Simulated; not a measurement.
# YScO3 (Pnma): N_O, q = −1

How does the lattice of YScO3 (Pnma) respond to N_O at charge −1, and which states lie at the filling edge? The model is a cell of 40 host atoms with 1 O taken out and 1 N put in.

Main program and level: unnamed code; plane-wave PAW DFT, PBEsol; relaxation and single points of a defect supercell at fixed charge in a uniform background.

### Step 1. The starting structure

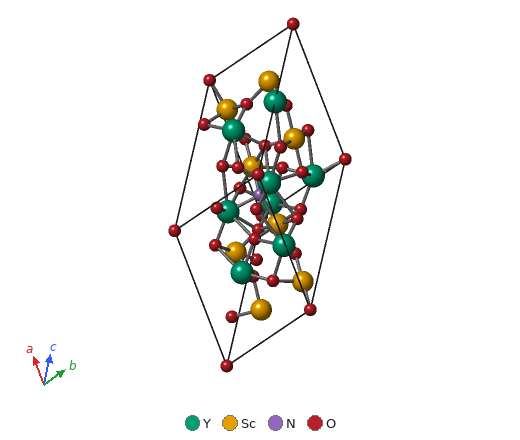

The cell as given, from a free direction (yttrium teal, scandium orange, nitrogen purple, oxygen red). Bonds to atoms that aren't drawn are left out. Some periodic images of atoms are drawn too.

The cell holds 40 atoms: 8 Y, 8 Sc, 1 N and 23 O. Cell: a = 9.539 Å, b = 7.833 Å, c = 9.708 Å, α = 64.9°, β = 48.0°, γ = 67.1°. It derives from YScO3 (space group Pnma). Nearest the centre at fractional (0.469, 0.162, 0.781): N17 at 0.00 Å, Sc16 at 2.11 Å, Sc9 at 2.11 Å, Y8 at 2.21 Å, Y4 at 2.30 Å, O21 at 2.87 Å, O19 at 2.87 Å, O25 at 2.90 Å. The cell carries charge −1.

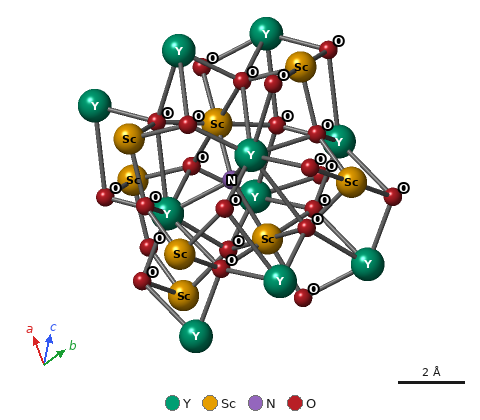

The atoms within 5 Å of the centre.

The host's dielectric constants go in as inputs: (4.84, 4.59, 4.85) for the electrons alone, (22.17, 34.23, 25.60) with the ions, computed on the host (DFPT, PBEsol).

The cell's shortest repeat is 7.8 Å.

### Step 2. Relaxation, PBEsol

Each atom starts 0.03 Å or so off its site in a random direction: a symmetric start keeps its symmetry, and would miss off-centre moves and Jahn–Teller distortions. Forces are taken at one point at (¼, ¼, ¼). The cell holds 1 electron more than the neutral one, with a uniform background that keeps it neutral on the whole.

File qm1.relax/input.yaml:

```yaml
crystal:
  lattice:
    - [0.0, 7.86995406, 5.3903952]
    - [5.68347066, 0.0, 5.3903952]
    - [5.68347066, 7.86995406, 0.0]
  atoms:
    - { symbol: "Y", position: [0.39653497, 0.58299576, 0.35346503] }
    - { symbol: "Y", position: [0.89653497, 0.08299576, 0.85346503] }
    - { symbol: "Y", position: [0.08299576, 0.39653497, 0.16700424] }
    - { symbol: "Y", position: [0.58299576, 0.89653497, 0.66700424] }
    - { symbol: "Y", position: [0.41700424, 0.10346503, 0.33299576] }
    - { symbol: "Y", position: [0.91700424, 0.60346503, 0.83299576] }
    - { symbol: "Y", position: [0.10346503, 0.91700424, 0.14653497] }
    - { symbol: "Y", position: [0.60346503, 0.41700424, 0.64653497] }
    - { symbol: Sc, position: [0.25, 0.25, 0.75] }
    - { symbol: Sc, position: [0.75, 0.75, 0.25] }
    - { symbol: Sc, position: [0.0, 0.0, 0.5] }
    - { symbol: Sc, position: [0.5, 0.5, 0.0] }
    - { symbol: Sc, position: [0.25, 0.75, 0.75] }
    - { symbol: Sc, position: [0.75, 0.25, 0.25] }
    - { symbol: Sc, position: [0.0, 0.5, 0.5] }
    - { symbol: Sc, position: [0.5, 0.0, 0.0] }
    - { symbol: "N", position: [0.46864062, 0.16161532, 0.78135938] }
    - { symbol: O, position: [0.96864062, 0.66161532, 0.28135938] }
    - { symbol: O, position: [0.40867012, 0.78277039, 0.02294842] }
    - { symbol: O, position: [0.90867012, 0.28277039, 0.52294842] }
    - { symbol: O, position: [0.22705158, 0.96438892, 0.84132988] }
    - { symbol: O, position: [0.72705158, 0.46438892, 0.34132988] }
    - { symbol: O, position: [0.28277039, 0.40867012, 0.28561108] }
    - { symbol: O, position: [0.78277039, 0.90867012, 0.78561108] }
    - { symbol: O, position: [0.46438892, 0.22705158, 0.46722961] }
    - { symbol: O, position: [0.96438892, 0.72705158, 0.96722961] }
    - { symbol: O, position: [0.16161532, 0.96864062, 0.58838468] }
    - { symbol: O, position: [0.66161532, 0.46864062, 0.08838468] }
    - { symbol: O, position: [0.33838468, 0.53135938, 0.91161532] }
    - { symbol: O, position: [0.83838468, 0.03135938, 0.41161532] }
    - { symbol: O, position: [0.21722961, 0.09132988, 0.21438892] }
    - { symbol: O, position: [0.71722961, 0.59132988, 0.71438892] }
    - { symbol: O, position: [0.03561108, 0.27294842, 0.03277039] }
    - { symbol: O, position: [0.53561108, 0.77294842, 0.53277039] }
    - { symbol: O, position: [0.09132988, 0.71722961, 0.47705158] }
    - { symbol: O, position: [0.59132988, 0.21722961, 0.97705158] }
    - { symbol: O, position: [0.27294842, 0.53561108, 0.65867012] }
    - { symbol: O, position: [0.77294842, 0.03561108, 0.15867012] }
    - { symbol: O, position: [0.03135938, 0.33838468, 0.71864062] }
    - { symbol: O, position: [0.53135938, 0.83838468, 0.21864062] }
  host:
    repeats: [1, 1, 1]
    atoms:
      - { symbol: "Y", position: [0.39653497, 0.58299576, 0.35346503] }
      - { symbol: "Y", position: [0.89653497, 0.08299576, 0.85346503] }
      # ... 38 more atoms of the perfect host
total_charge: -1
basis:
  ecutwfc: 420
  xc_grid: 2
hamiltonian:
  xc: pbesol
  pseudopotentials: { kind: paw, paw: { folder: soft_1 }, xc_functional: pbe }
kpoints:
  mp_grid: { grid: [1, 1, 1], shift: [0.25, 0.25, 0.25] }
scf:
  occupations: { method: fixed }
  max_iter: 100
output:
  forces: true
  charged_corrections:
    epsilon: [4.84, 4.59, 4.85]
    static_epsilon: [22.17, 34.23, 25.6]
    defect_position: [0.468641, 0.161615, 0.781359]
relax:
  f_tol: 0.03
  max_steps: 80
  random_displacement: { amplitude: 0.03, seed: 1641 }
checkpoint:
  write: "../qm1.relax.run"
  compress: false
  write_wavefunctions: true
  write_every: 100000
```

Started as:

```console
$ dft run input.yaml --threads 4 --pin off --max-ram 15073MiB --backend cpu --events-out ev --progress --plain --runs-dir out
```

Numbers of over 12 decimals in the logs are rounded to 6 here.

What it wrote:

```text
[... repeated set-up lines and file paths are left out, and long positions are rounded to six places ...]
Engine: dft, aarch64-unknown-linux-gnu
Pseudopotentials: kind: paw
Pseudopotential: Y, paw, valence charge 11, recommended cutoff 420 eV (normal), soft_1/Y.paw
Pseudopotential: Sc, paw, valence charge 11, recommended cutoff 420 eV (normal), soft_1/Sc.paw
Pseudopotential: N, paw, valence charge 5, recommended cutoff 420 eV (normal), soft_1/N.paw
Pseudopotential: O, paw, valence charge 6, recommended cutoff 420 eV (normal), soft_1/O.paw
Functional definition: PBEsol
  exchange = pbesol_x
  correlation = pbesol_c
Crystal: 40 atoms, lattice volume = 482.210 Å³
Basis set: ecut = 420 eV, 9391 PW (Γ), exchange–correlation on 128×108×144 points (8 copies of the dense FFT grid, shifted against one another)
Bands: 200, of which v1, the nominal top of the filled ones, is band 160 counted from 1 (159 counted from 0)
Symmetry: 1 space group operations
k-points: 1
Non-local potential: Y, projectors of the file, l = 0: 3, l = 1: 2, l = 2: 2, l = 3: 1
Non-local potential: Sc, projectors of the file, l = 0: 3, l = 1: 2, l = 2: 3, l = 3: 1
Non-local potential: N, projectors of the file, l = 0: 2, l = 1: 2, l = 2: 1
Non-local potential: O, projectors of the file, l = 0: 2, l = 1: 2, l = 2: 1
PAW form: soft (Blöchl's): semilocal exchange-correlation on the pseudo side does not see the compensation charge
PAW frozen core: Y, regenerated for the run's functional, and the local potential with it (the file was generated under x = pbe(κ = 0.804, μ = 0.219515), c = pbe(β = 0.066725))
PAW frozen core: Sc, regenerated for the run's functional, and the local potential with it (the file was generated under x = pbe(κ = 0.804, μ = 0.219515), c = pbe(β = 0.066725))
PAW frozen core: N, regenerated for the run's functional, and the local potential with it (the file was generated under x = pbe(κ = 0.804, μ = 0.219515), c = pbe(β = 0.066725))
PAW frozen core: O, regenerated for the run's functional, and the local potential with it (the file was generated under x = pbe(κ = 0.804, μ = 0.219515), c = pbe(β = 0.066725))
PAW one-centre angular grid: Y, 590 points (default); XC on 64 Gauss nodes
PAW one-centre angular grid: Sc, 590 points (default); XC on 64 Gauss nodes
PAW one-centre angular grid: N, 110 points (default); XC on 64 Gauss nodes
PAW one-centre angular grid: O, 110 points (default); XC on 64 Gauss nodes
Initial density: superposition of atomic densities (chi_scale 0.1, normalization cell, long waves kept (reshape's long-wave potential 0.08 eV rms))
Initial wavefunctions: pseudopotential atomic-orbital guess
Functional: x = pbesol(κ = 0.804, μ = 0.123457), c = pbesol(β = 0.046)
SCF iter   1: F=—  HF=-60603.042771 eV  |F-HF|=—  |Δ(HF+E_count)|=         —  Δρ=6.28e-2  dr2=2.35e1  ethr=3.10e-3  ⟨swp⟩=4.0  Hψ=632  notcnv=0  defer=34
preconditioner: auto → Resta (q_TF=auto, 2.548 Å⁻¹)  ε∞=3.9  [insulator: Δε(μ)=3.849 eV  Ē_g=16.721 eV  n_scr=126 (ndim 8)  ℏωp=28.7 eV  f_vac=0.000  ε∞_Penn≈3.9]
SCF iter   2: F=—  HF=-60599.463129 eV  |F-HF|=—  |Δ(HF+E_count)|=    3.58e0  Δρ=2.98e-2  dr2=4.17e0  ethr=3.10e-3  ⟨swp⟩=3.0  Hψ=298  notcnv=0  defer=37
SCF iter   3: F=—  HF=-60599.228741 eV  |F-HF|=—  |Δ(HF+E_count)|=   2.34e-1  Δρ=1.58e-2  dr2=1.21e0  ethr=1.30e-3  ⟨swp⟩=2.0  Hψ=291  notcnv=0  defer=36
SCF iter   4: F=—  HF=-60599.202691 eV  |F-HF|=—  |Δ(HF+E_count)|=   2.61e-2  Δρ=3.14e-3  dr2=4.99e-2  ethr=3.77e-4  ⟨swp⟩=2.0  Hψ=318  notcnv=0  defer=36
SCF iter   5: F=—  HF=-60599.208162 eV  |F-HF|=—  |Δ(HF+E_count)|=   5.47e-3  Δρ=1.37e-3  dr2=7.49e-3  ethr=1.56e-5  ⟨swp⟩=2.0  Hψ=340  notcnv=0  defer=38
SCF iter   6: F=—  HF=-60599.210829 eV  |F-HF|=—  |Δ(HF+E_count)|=   2.67e-3  Δρ=8.54e-4  dr2=3.06e-3  ethr=2.34e-6  ⟨swp⟩=2.0  Hψ=265  notcnv=0  defer=38
SCF iter   7: F=—  HF=-60599.210420 eV  |F-HF|=—  |Δ(HF+E_count)|=   4.09e-4  Δρ=1.45e-4  dr2=7.83e-5  ethr=9.56e-7  ⟨swp⟩=2.0  Hψ=251  notcnv=0  defer=38
SCF iter   8: F=-60599.210478 eV  HF=-60599.210480 eV  |F-HF|=1.65e-6  |Δ(HF+E_count)|=   6.04e-5  Δρ=4.19e-5  dr2=9.22e-6  ethr=7.03e-9  ⟨swp⟩=4.0  Hψ=589  notcnv=0
SCF 1 converged in 8 iterations: F = -60599.210478 eV  dr2 = 9.22e-6
  greatest PAW one-centre occupation: 0.998 electrons in one spin orbital (limit 2), on the Sc atom at site 13 (counted from 0), in its partial waves of l = 0
relax step   1: F+E_penalty+E_count = -60599.21047833 eV  Δ(F+E_penalty+E_count) = +0.000e0 eV  max|allowed force component| = 1.689e0 eV/Å  Δτ_max = 0.0000 Å  (8 SCF iters, dr2 threshold 2.25e-5 eV, accepted)
[... the SCF cycles and remarks between the steps are left out from here to the last step ...]
relax step   2: F+E_penalty+E_count = -60599.52947235 eV  Δ(F+E_penalty+E_count) = -3.190e-1 eV  max|allowed force component| = 1.102e0 eV/Å  Δτ_max = 0.1185 Å  (6 SCF iters, dr2 threshold 1.00e-4 eV, accepted)
relax step   3: F+E_penalty+E_count = -60599.74977311 eV  Δ(F+E_penalty+E_count) = -2.203e-1 eV  max|allowed force component| = 1.117e-1 eV/Å  Δτ_max = 0.0979 Å  (5 SCF iters, dr2 threshold 7.60e-5 eV, accepted)
relax step   4: F+E_penalty+E_count = -60599.75628454 eV  Δ(F+E_penalty+E_count) = -6.511e-3 eV  max|allowed force component| = 8.257e-2 eV/Å  Δτ_max = 0.0131 Å  (7 SCF iters, accepted)
SCF iter   1: F=—  HF=-60599.760640 eV  |F-HF|=—  |Δ(HF+E_count)|=         —  Δρ=1.33e-3  dr2=6.35e-3  ethr=1.90e-5  ⟨swp⟩=5.0  Hψ=376  notcnv=0  defer=38
SCF iter   2: F=—  HF=-60599.759425 eV  |F-HF|=—  |Δ(HF+E_count)|=   1.22e-3  Δρ=6.99e-4  dr2=1.68e-3  ethr=1.99e-6  ⟨swp⟩=3.0  Hψ=328  notcnv=0  defer=38
SCF iter   3: F=—  HF=-60599.759118 eV  |F-HF|=—  |Δ(HF+E_count)|=   3.07e-4  Δρ=3.47e-4  dr2=4.78e-4  ethr=5.25e-7  ⟨swp⟩=2.0  Hψ=283  notcnv=0  defer=37
SCF iter   4: F=—  HF=-60599.759034 eV  |F-HF|=—  |Δ(HF+E_count)|=   8.36e-5  Δρ=5.91e-5  dr2=1.46e-5  ethr=1.49e-7  ⟨swp⟩=2.0  Hψ=263  notcnv=0  defer=31
SCF iter   5: F=—  HF=-60599.759892 eV  |F-HF|=—  |Δ(HF+E_count)|=   8.57e-4  Δρ=1.50e-5  dr2=8.56e-7  ethr=4.58e-9  ⟨swp⟩=2.0  Hψ=242  notcnv=0  defer=31
SCF iter   6: F=—  HF=-60599.759892 eV  |F-HF|=—  |Δ(HF+E_count)|=   2.36e-7  Δρ=7.81e-6  dr2=2.32e-7  ethr=3.13e-11  ⟨swp⟩=4.0  Hψ=619  notcnv=0
SCF iter   7: F=-60599.759892 eV  HF=-60599.759892 eV  |F-HF|=1.11e-8  |Δ(HF+E_count)|=   2.14e-8  Δρ=2.63e-6  dr2=2.77e-8  ethr=3.13e-11  ⟨swp⟩=4.0  Hψ=552  notcnv=0
SCF 5 converged in 7 iterations: F = -60599.759892 eV  dr2 = 2.77e-8
relax step   5: F+E_penalty+E_count = -60599.75989199 eV  Δ(F+E_penalty+E_count) = -3.607e-3 eV  max|allowed force component| = 2.797e-2 eV/Å  Δτ_max = 0.0179 Å  (7 SCF iters, accepted)
NSCF: frozen V_eff on 1 k-points
the band table was solved once a step of the walk had ended and its energy, with any forces and stress, was formed, with the checks that follow a solve (905 applications of the Hamiltonian). They found nothing against the state; [...]
SCF converged after 7 iterations
Free energy (F): -60599.759892 eV
Harris-Foulkes:  -60599.759892 eV  (|F-HF|=1.11e-8)
Internal energy: -60599.759892 eV  (E = F + TS)
E sigma→0 (E₀):  -60599.759892 eV
Fermi energy:    10.309529 eV
--- Per-component energies (eV) ---
  E_band       = -1489.775133
  E_kinetic    = 8250.401370
  E_local      = -16399.824077  (includes V_loc(G=0)·N_el)
  E_nonlocal   = 2586.864552
  E_hartree    = 5732.320761
  E_xc         = -3833.906507
  E_vxc        = -4708.358498  (∫ρ·V_xc dr)
  E_paw        = -33563.355063  (= ΣΔE_a)
  E_vpaw       = -2683.515538  (= ΣTr[D̂ρ^β])
  E_aug_tail   = 0.018989  (compensation charges beyond the density's cutoff)
  E_ewald      = -23375.342028
  E_core_change = 3.062109  (= ΣΔE_core)
  E_smearing   = -0.000000  (= −TS)
  E_closure    = -0.000000  (closes the sum)
  E_deformation_potential = -20.579121  (in the stress; not in F)
  Σ components = -60599.759892   (vs F -60599.759892, Δ=0.00e0)
--- Forces (eV/Å), atoms counted from 1 ---
  atom   1  Y      0.00619757     0.01324264     0.00323760
  atom   2  Y      0.00529514    -0.01206975     0.00053153
  atom   3  Y      0.00595514    -0.00090025     0.00024471
  atom   4  Y      0.01052810     0.00555333     0.01054395
  atom   5  Y     -0.00143557     0.00848066    -0.00690536
  atom   6  Y      0.00517305    -0.00816019    -0.00698054
  atom   7  Y     -0.00447745    -0.00053057    -0.02504124
  atom   8  Y     -0.01815615    -0.00188373    -0.00425893
  atom   9  Sc    -0.01221194    -0.02720736     0.01024565
  atom  10  Sc     0.00802169     0.00658923    -0.00219082
  atom  11  Sc     0.00783439    -0.01128566    -0.00642884
  atom  12  Sc    -0.00129324    -0.00980911     0.00480493
  atom  13  Sc    -0.00018068     0.00838705     0.00373526
  atom  14  Sc     0.00948928     0.00653166    -0.01011385
  atom  15  Sc     0.00307510    -0.00991524    -0.00491419
  atom  16  Sc    -0.01113567     0.02356506     0.00712548
  atom  17  N     -0.02681932     0.00270599    -0.02796564
  atom  18  O     -0.00015071     0.00127938     0.00840217
  atom  19  O      0.00152601    -0.00058818    -0.00055729
  atom  20  O      0.00323251     0.00366991    -0.00097638
  atom  21  O      0.00250847     0.00059115     0.00534422
  atom  22  O      0.00078152    -0.00104256    -0.00088498
  atom  23  O     -0.00974366    -0.00677559     0.00526168
  atom  24  O      0.00226384    -0.00788041     0.00359683
  atom  25  O      0.00467596     0.00684308     0.00152017
  atom  26  O     -0.00852431    -0.00057103    -0.00154512
  atom  27  O      0.00257429     0.00362461     0.00635095
  atom  28  O      0.00096388    -0.00145610     0.00376126
  atom  29  O      0.00859309     0.00084748     0.01384457
  atom  30  O     -0.00306186    -0.00066677    -0.00037454
  atom  31  O     -0.00466356     0.00874254    -0.00884598
  atom  32  O      0.00762695    -0.00726724     0.00426029
  atom  33  O     -0.00225206    -0.00732104    -0.00620734
  atom  34  O      0.00746378     0.00484069     0.00591595
  atom  35  O      0.00018874     0.00848158    -0.00063965
  atom  36  O     -0.00195970     0.00425059     0.00357929
  atom  37  O     -0.00465122    -0.00285223     0.00520683
  atom  38  O     -0.00227209    -0.00195218     0.00174524
  atom  39  O      0.00476173     0.00090352     0.00418753
  atom  40  O      0.00428011     0.00103740     0.00137747
  max |Σ_I F_I| component: 3.24e-5 eV/Å
--- Charged-cell corrections in eV (Makov–Payne, q = -1.000 e, ε = [22.170, 34.230, 25.600]) ---
  F (periodic)     = -60599.759892  (uncorrected; the corrections below are reported, never added to it)
  E_corr1          = +0.098572  (monopole, q²α_M/2ε̄L, of the cell on which ε is isotropic)
  F Makov-Payne    = -60599.661320  (F + E_corr1; no measured alignment; for a localised charge, not one spread in a band: unchecked)
  no potential alignment in this run, which stands beside a crystal: run the host's input off dft write-host-input, and read the two finished runs by dft place-levels (neither reads a slab, a wire or a sheet, whose cell leaves a vacuum)
--- Band table (eV) ---
  k-point 0: bands = ["-37.0856", "-37.0807", "-37.0480", "-37.0440", [... 192 left out ...] "16.4410", "16.5286", "16.5427", "16.6016"]
--- Relaxed structure (5 steps of the walk, 5 accepted, 0 SCFs on fresh bases) ---
  F+E_penalty+E_count = -60599.75989199 eV   max|allowed force component| = 2.797e-2 eV/Å
  atoms:
    - { symbol: Y, position: [0.395038, 0.585857, 0.349245] }
    - { symbol: Y, position: [0.900098, 0.080784, 0.854354] }
    - { symbol: Y, position: [0.085905, 0.397824, 0.163357] }
    - { symbol: Y, position: [0.580579, 0.896728, 0.668633] }
    - { symbol: Y, position: [0.415896, 0.102945, 0.328997] }
    - { symbol: Y, position: [0.920267, 0.598209, 0.833720] }
    - { symbol: Y, position: [0.106214, 0.919012, 0.143648] }
    - { symbol: Y, position: [0.601075, 0.413059, 0.648971] }
    - { symbol: Sc, position: [0.257928, 0.249212, 0.748392] }
    - { symbol: Sc, position: [0.748553, 0.748824, 0.251276] }
    - { symbol: Sc, position: [-0.004287, 0.000890, 0.502774] }
    - { symbol: Sc, position: [0.502189, 0.499498, -0.001189] }
    - { symbol: Sc, position: [0.250749, 0.750600, 0.747267] }
    - { symbol: Sc, position: [0.746812, 0.249585, 0.253977] }
    - { symbol: Sc, position: [-0.001583, 0.499560, 0.500691] }
    - { symbol: Sc, position: [0.501106, 0.006461, -0.008512] }
    - { symbol: N, position: [0.466081, 0.160270, 0.783396] }
    - { symbol: O, position: [0.969595, 0.662734, 0.279898] }
    - { symbol: O, position: [0.406025, 0.777673, 0.031658] }
    - { symbol: O, position: [0.908083, 0.283364, 0.522568] }
    - { symbol: O, position: [0.218749, 0.965082, 0.843401] }
    - { symbol: O, position: [0.728025, 0.463540, 0.341549] }
    - { symbol: O, position: [0.280626, 0.407137, 0.283241] }
    - { symbol: O, position: [0.789657, 0.902534, 0.790556] }
    - { symbol: O, position: [0.459446, 0.232000, 0.460417] }
    - { symbol: O, position: [0.966967, 0.720110, 0.969524] }
    - { symbol: O, position: [0.160743, 0.969392, 0.588568] }
    - { symbol: O, position: [0.661015, 0.469017, 0.089079] }
    - { symbol: O, position: [0.339826, 0.536082, 0.909911] }
    - { symbol: O, position: [0.839771, 0.029912, 0.409886] }
    - { symbol: O, position: [0.217105, 0.093196, 0.219374] }
    - { symbol: O, position: [0.717795, 0.595341, 0.715294] }
    - { symbol: O, position: [0.030244, 0.278674, 0.032921] }
    - { symbol: O, position: [0.534801, 0.776024, 0.532651] }
    - { symbol: O, position: [0.090455, 0.718400, 0.474945] }
    - { symbol: O, position: [0.594253, 0.217181, 0.977264] }
    - { symbol: O, position: [0.270629, 0.539307, 0.655674] }
    - { symbol: O, position: [0.772601, 0.034443, 0.159747] }
    - { symbol: O, position: [0.028231, 0.339267, 0.717771] }
    - { symbol: O, position: [0.531994, 0.835410, 0.221327] }
```

The job ended after 22 s (4 threads of Arm Neoverse V2, shared host; peak memory 0.95 GiB; 80 s of CPU time).

(Part 1 of 2 ends here.)

[Logs are printed without paths, hosts, clocks, repeated set-up lines and the standing remarks that a program may print on its own settings, such as how far it seeks lower states.]

[Hosts, paths, dates, database ids (printed as entryN), source tags and the programs' standing remarks are cut or masked in the printed files.]

[A defect's name tells the site on which it was built; relaxed atoms can leave that site.]

[For some hosts the program warned that the k-mesh of the response run may be too coarse for force constants and the static dielectric constant; such warnings are not shown here.]
